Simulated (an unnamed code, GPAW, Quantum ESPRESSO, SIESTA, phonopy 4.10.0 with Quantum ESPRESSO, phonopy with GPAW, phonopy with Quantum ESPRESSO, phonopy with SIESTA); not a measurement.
## KBr: heat capacity C_V against temperature, fitted and tested on a withheld row

System: KBr, 1 K and 1 Br in the cell, space group Fm-3m. Cell as run: a = 4.504, b = 4.504, c = 4.504 Å, angles 60.0, 60.0, 60.0°, 2 atoms.

Method: DFT LDA, scalar-relativistic, plane waves, PseudoDojo norm-conserving pseudopotentials (phonopy 4.10.0 with Quantum ESPRESSO 7.5). Settings shared by all rows: X LDA, P PseudoDojo norm-conserving, cutoff 64 Ry, smearing width 0.002 Ry, 3×3×3 k-mesh, own relaxed cell on, 2×2×2 supercell, displacement 0.01 Å, n displaced cells 2. SIESTA LDA DZ (own cell) and GPAW LDA sz(dzp) stand 4.9 % apart by the same measure, nearer to each other than either is to the first. These are harmonic frequencies at zero temperature: anharmonic shifts and linewidths and thermal expansion are left out.

Harmonic thermodynamic functions per atom, summed by phonopy over a mesh off the zone centre; melting is ignored.

Computed values, one withheld:

```
temperature (K)  heat capacity C_V (J/mol-atom/K)
              0                              0.00
             50                             13.61
            100                             20.88
            200                                 ?
            300                             24.43
            400                             24.65
            500                             24.76
            600                             24.81
            700                             24.85
            800                             24.87
            900                             24.88
           1000                             24.90
```

**Question.** Choose a law, fit it, and give the withheld heat capacity C_V (temperature = 200 K).

**Law.** At high temperature the harmonic heat capacity approaches 3R as C_V = 3R (1 − Θ²/20T² + b/T⁴), a parabola in 1/T², with Θ the second-moment Debye temperature. Only rows above 0.85 × 3R are used. In symbols, C_V = c0 + c1 w + c2 w², w = 10⁴/T², with heat capacity C_V in J/mol-atom/K.

**Fit.** Least squares on 8 rows gives c0 = 24.9434, c1 = -4.7173 and c2 = 0.84667.

```
temperature (K)         w  computed     fit  computed − fit
            300   0.11111     24.43  24.430           0.000
            400    0.0625     24.65  24.652          -0.002
            500      0.04     24.76  24.756           0.004
            600  0.027778     24.81  24.813          -0.003
            700  0.020408     24.85  24.847           0.003
            800  0.015625     24.87  24.870           0.000
            900  0.012346     24.88  24.885          -0.005
           1000      0.01     24.90  24.896           0.004
```

The intercept, 24.94, stands against 3R = 24.94 J/(mol K). From the linear term, Θ = √(−20 × 10⁴ c1 / c0) = 194 K.

**Prediction.** At temperature = 200 K, w = 0.25, so the law predicts 23.817 J/mol-atom/K. The computed value is 23.81 J/mol-atom/K, within one unit of its last digit of the prediction. The row lies beyond the fitted rows, so this is an extrapolation. The miss is of the size of the rounding of the printed values.

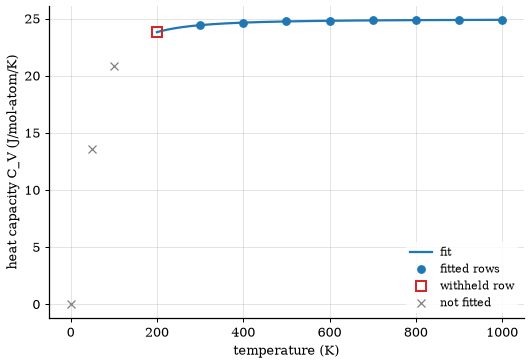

The rows, the fitted law and the withheld row.

Measured cost: 6.7 min on 4 threads of Arm Neoverse V1, shared host (Quantum ESPRESSO, forces on displaced supercells, LDA, KBr, 2 atoms in the unit cell, k-mesh 3×3×3, supercell 2×2×2).

[Host names and launcher messages were left out of these logs when they were recorded.]

[Logs are printed without paths, hosts, clocks, repeated set-up lines and the standing remarks that a program may print on its own settings, such as how far it seeks lower states.]

[Hosts, paths, dates, database ids (printed as entryN), source tags and the programs' standing remarks are cut or masked in the printed files.]
